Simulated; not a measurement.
# CH₈OSi₂: reading failed and doubtful runs

3 inputs were typed for CH₈OSi₂. Each is run as it stands; the log then has to tell whether the result can be used.

Method: the settings change from run to run; program: unnamed code, Gaussian basis.

**1. The molecule**

An earlier PBE0-D4 in a triple-zeta def2 set relaxation fixed the geometry.

SMILES `C[SiH2][SiH2]O`, 12 atoms, charge 0, spin multiplicity 1.

Atoms are counted from 1 here; the program's logs count them from 0.

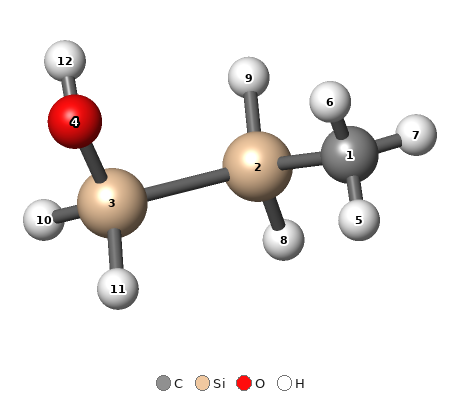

The geometry (carbon grey, silicon light orange, oxygen red, hydrogen white); atoms are numbered from 1 in the order of the file.

**2. Attempt 1**

File in.yaml:

```yaml
crystal:
  periodic: [false, false, false]
  atoms:
    - {symbol: C, position_ang: [-0.523696, 1.795241, 0.338077]}
    - {symbol: Si, position_ang: [-0.297570, 0.383219, -0.878053]}
    - {symbol: Si, position_ang: [0.930308, -1.388858, 0.049766]}
    - {symbol: O, position_ang: [0.172757, -2.044846, 1.371249]}
    - {symbol: H, position_ang: [0.442889, 2.216006, 0.623538]}
    - {symbol: H, position_ang: [-1.019760, 1.445030, 1.245936]}
    - {symbol: H, position_ang: [-1.129146, 2.593311, -0.096814]}
    - {symbol: H, position_ang: [0.399154, 0.859903, -2.108384]}
    - {symbol: H, position_ang: [-1.631786, -0.137900, -1.302542]}
    - {symbol: H, position_ang: [1.180159, -2.427192, -0.994520]}
    - {symbol: H, position_ang: [2.244696, -0.915463, 0.556809]}
    - {symbol: H, position_ang: [-0.691106, -2.433749, 1.228939]}
basis:
  gaussian: {orbitals: pcseg-2, fitting: {mean_field: cc-pVTZ-jkfit}, point_charges: [{charge: 2.00, position_ang: [5.478, 0.248, 0.525]}]}
magnetization: {spin_polarized: true, initial_magnetization: 2}
hamiltonian: {xc: {name: HF}}
correlation: {method: mp2, frozen_orbitals: {C: 9}}
output: {forces: true}
```

Run with:

```
dft run in.yaml --threads 4 --pin off --events-out ev --progress --plain --max-ram 10444MiB
```

What it wrote:

```text
Functional definition: HF
  name "HF"
  cite "Fock, Z. Phys. 61, 126 (1930) doi:10.1007/BF01340294"
  parent pbe
  exchange = exact_x
  correlation = 0
Error: "frozen_orbitals" has no count for Si
```

Wall time 0.05 s (4 threads of Arm Neoverse V1, shared host).

What is wrong: The program refused the input. Frozen orbitals are typed for one element alone, and the program wants a count for each. It also asks for charge 0 and multiplicity 3, another species or state than the molecule above. Fix: leave frozen_orbitals out, or give every element a count that its core really has, and remove the point charge, and set charge and spin to those of the species named.

**3. Attempt 2**

File in.yaml:

```yaml
crystal:
  periodic: [false, false, false]
  atoms:
    - {symbol: C, position_ang: [-0.523696, 1.795241, 0.338077]}
    - {symbol: Si, position_ang: [-0.297570, 0.383219, -0.878053]}
    - {symbol: Si, position_ang: [0.930308, -1.388858, 0.049766]}
    - {symbol: O, position_ang: [0.172757, -2.044846, 1.371249]}
    - {symbol: H, position_ang: [0.442889, 2.216006, 0.623538]}
    - {symbol: H, position_ang: [-1.019760, 1.445030, 1.245936]}
    - {symbol: H, position_ang: [-1.129146, 2.593311, -0.096814]}
    - {symbol: H, position_ang: [0.399154, 0.859903, -2.108384]}
    - {symbol: H, position_ang: [-1.631786, -0.137900, -1.302542]}
    - {symbol: H, position_ang: [1.180159, -2.427192, -0.994520]}
    - {symbol: H, position_ang: [2.244696, -0.915463, 0.556809]}
    - {symbol: H, position_ang: [-0.691106, -2.433749, 1.228939]}
basis:
  gaussian: {orbitals: def2-mTZVPP, fitting: {mean_field: def2-universal-jkfit}}
hamiltonian: {xc: {name: wB97X-D}}
scf: {lower_state_search: light}
output: {forces: true}
```

Launched as before.

What it wrote:

```text
Error: YAML parse error: error: line 18 column 19: hamiltonian.xc: no functional is named "wB97X-D"; the names, which are not case-sensitive, are SVWN5, SPW92, PBE, PBE0, PBEsol, revPBE, revPBE0, RPBE, rPW86-PBE, HSE06, wPBEh, LC-wPBE, HISS, HF, BLYP, B3LYP, B3LYP5, BHLYP, CAM-B3LYP, r2SCAN, r2SCANh, r2SCAN0, r2SCAN50, B97, wB97, wB97X, wB97X-V, B97M-V, wB97M-V, B2PLYP, B2GP-PLYP, PBE0-DH, PBE-QIDH
  --> <input>:18:19
   |
16 | basis:
17 |   gaussian: {orbitals: def2-mTZVPP, fitting: {mean_field: def2-universal-jkfit}}
18 | hamiltonian: {xc: {name: wB97X-D}}
   |                   ^ hamiltonian.xc: no functional is named "wB97X-D"; the names, which are not case-sensitive, are SVWN5, SPW92, PBE, PBE0, PBEsol, revPBE, revPBE0, RPBE, rPW86-PBE, HSE06, wPBEh, LC-wPBE, HISS, HF, BLYP, B3LYP, B3LYP5, BHLYP, CAM-B3LYP, r2SCAN, r2SCANh, r2SCAN0, r2SCAN50, B97, wB97, wB97X, wB97X-V, B97M-V, wB97M-V, B2PLYP, B2GP-PLYP, PBE0-DH, PBE-QIDH
19 | scf: {lower_state_search: light}
20 | output: {forces: true}
   |
```

Run time: 0.05 s. Hardware: 4 threads of Arm Neoverse V1, shared host.

Diagnosis: The program refused the input. The method's name isn't one that the program takes here. To mend it, name a functional that the program knows.

**4. Attempt 3**

File in.yaml:

```yaml
crystal:
  periodic: [false, false, false]
  atoms:
    - {symbol: C, position_ang: [-0.594545, 1.634490, 0.406550]}
    - {symbol: Si, position_ang: [-0.400063, 0.398922, -1.018322]}
    - {symbol: Si, position_ang: [1.008884, -1.328189, 0.045624]}
    - {symbol: O, position_ang: [0.312145, -1.950479, 1.399547]}
    - {symbol: H, position_ang: [0.582432, 2.282104, 0.580158]}
    - {symbol: H, position_ang: [-0.863452, 1.720780, 1.297860]}
    - {symbol: H, position_ang: [-0.892334, 2.721174, -0.097576]}
    - {symbol: H, position_ang: [0.541836, 0.870307, -2.257092]}
    - {symbol: H, position_ang: [-1.728509, -0.131534, -1.240116]}
    - {symbol: H, position_ang: [1.327454, -2.469830, -0.792783]}
    - {symbol: H, position_ang: [2.146672, -0.859966, 0.558187]}
    - {symbol: H, position_ang: [-0.622378, -2.299097, 1.426572]}
basis:
  gaussian: {orbitals: aug-pcseg-2}
total_charge: 1
magnetization: {spin_polarized: true, initial_magnetization: 1}
hamiltonian: {xc: {name: B97}}
scf: {lower_state_search: off}
relax: {f_tol: 0.0001, max_steps: 3}
```

Launched as before.

What it wrote:

```text
Functional definition: B97
  name "B97"
  cite "Becke, J. Chem. Phys. 107, 8554 (1997) doi:10.1063/1.475007"
  parameter cx = 0.1943
  parameter cx0 = 0.8094
  parameter cx1 = 0.5073
  parameter cx2 = 0.7481
  parameter css0 = 0.1737
  parameter css1 = 2.3487
  parameter css2 = -2.4868
  parameter cos0 = 0.9454
  parameter cos1 = 0.7471
  parameter cos2 = -4.5961
  exchange = spin_sum(e_x_unif_s*poly(b97_u_x, cx0, cx1, cx2)) + cx*exact_x
  correlation = spin_sum(e_c_pw_same_spin*poly(b97_u_same, css0, css1, css2))
      + integral(e_c_pw_opposite_spin*poly(b97_u_opposite, cos0, cos1, cos2))
these checks for a lower state are left out or cut short: stability, starts, cluster_reference, orbital_swaps, neighbouring_geometries, increment
1579 factors; their error is unknown
mean field evaluation 1: about -18937.3086 eV, gradient 7.2e1 eV
mean field evaluation 2: about -18815.3220 eV, gradient 1.5e2 eV
mean field evaluation 4: about -18956.5256 eV, gradient 1.9e1 eV
mean field evaluation 8: about -18958.2230 eV, gradient 1.6e-1 eV
mean field evaluation 16: about -18958.2723 eV, gradient 5.7e-4 eV
mean field -18958.27225188 eV, -696.7036548780 hartree, gradient 2.7e-6 eV, S^2 0.753580; 0 other end points of the search recorded, 0 dependent functions left out
the calculation of the forces begins
reference -18958.27229401 eV, -696.7036564265 hartree; 25, 24 occupied and 351, 352 virtual orbitals, 1579 factors
relax step   1: F+E_penalty+E_count = -18958.27225188 eV  Δ(F+E_penalty+E_count) = +0.000e0 eV  max|allowed force component| = 9.001e0 eV/Å  Δτ_max = 0.0000 Å  (22 SCF iters, accepted)
these checks for a lower state are left out or cut short: stability, starts, cluster_reference, orbital_swaps, neighbouring_geometries, increment
1579 factors; their error is unknown
mean field evaluation 32: about -18960.8636 eV, gradient 5.4e-4 eV
mean field -18960.86355806 eV, -696.7988836238 hartree, gradient 6.1e-6 eV, S^2 0.752484; 0 other end points of the search recorded, 0 dependent functions left out
the calculation of the forces begins
reference -18960.86359907 eV, -696.7988851308 hartree; 25, 24 occupied and 351, 352 virtual orbitals, 1579 factors
relax step   2: F+E_penalty+E_count = -18960.86355806 eV  Δ(F+E_penalty+E_count) = -2.591e0 eV  max|allowed force component| = 3.046e0 eV/Å  Δτ_max = 0.1944 Å  (25 SCF iters, accepted)
these checks for a lower state are left out or cut short: stability, starts, cluster_reference, orbital_swaps, neighbouring_geometries, increment
1579 factors; their error is unknown
mean field -18961.26057044 eV, -696.8134735596 hartree, gradient 6.7e-6 eV, S^2 0.752197; 0 other end points of the search recorded, 0 dependent functions left out
the calculation of the forces begins
reference -18961.26061180 eV, -696.8134750795 hartree; 25, 24 occupied and 351, 352 virtual orbitals, 1579 factors
relax step   3: F+E_penalty+E_count = -18961.26057044 eV  Δ(F+E_penalty+E_count) = -3.970e-1 eV  max|allowed force component| = 2.225e0 eV/Å  Δτ_max = 0.2000 Å  (26 SCF iters, accepted)
Error: geometry relaxation did not converge after 3 steps: max|allowed force component| = 2.23e0 eV/Å (threshold 1.0e-4). Raise `relax.max_steps` over both its present limit and 3, loosen `relax.f_tol`, or start from a geometry closer to equilibrium. Where this run's directory can be resumed (`checkpoint.write`), a resume goes on for up to `relax.max_steps` more
```

Wall time 59 s (4 threads of Arm Neoverse V1, shared host); peak memory 1.7 GiB.

Diagnosis: It stopped unconverged. The relaxation is allowed too few steps for its threshold. The start was also shaken off the relaxed geometry, so there is far to go. It also asks for charge 1 and multiplicity 2, another species or state than the molecule above. To mend it, raise relax.max_steps, and set charge and spin to those of the species named.

**5. Summary**

```tsv
attempt	level	ended	cause	time
1	MP2/pcseg-2	refused	frozen orbitals are typed for one element alone, and the program wants a count for each	0.05 s
2	wB97X-D/def2-mTZVPP	refused	the method's name isn't one that the program takes here	0.05 s
3	B97/aug-pcseg-2	not converged	the relaxation is allowed too few steps for its threshold	59 s
```

In words: 2 refused, 1 not converged. A refusal costs next to no computing time.
